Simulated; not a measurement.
# FeSb: which moments are parallel?

FeSb (space group P6₃/mmc, No. 194). Collinear spins, r²SCAN. Red arrows stand for moments up, blue ones for moments down; the arrows' direction in space is only a way to draw them. Other atoms are drawn small. Thin lines mark a cell that repeats in the calculation.

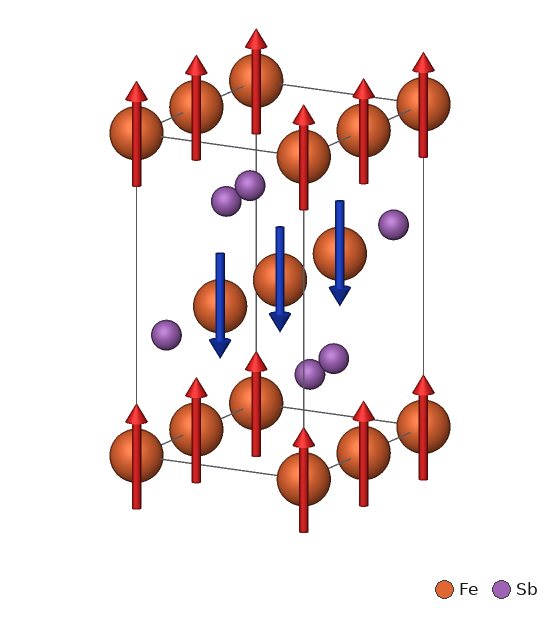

The Fe atoms carry 2.46 μB each, as the program attributes them to the atoms. Counted once each, as many moments point up as down, so the order is antiferromagnetic; the picture shows some atoms more than once. Seen from any one Fe atom, both Fe at 2.56 Å are parallel; of the 6 Fe at 4.06 Å, 2 are parallel and 4 antiparallel; of the 12 Fe at 4.80 Å, 4 are parallel and 8 antiparallel. Whether this order is the lowest in energy takes runs of other orders to tell.

Run time: 3.3 min on 2 threads of Arm Neoverse V2, shared host (SCF, r2SCAN, spin-polarised, FeSb, 8 atoms, k-mesh 10×5×8, cutoff 500 eV).
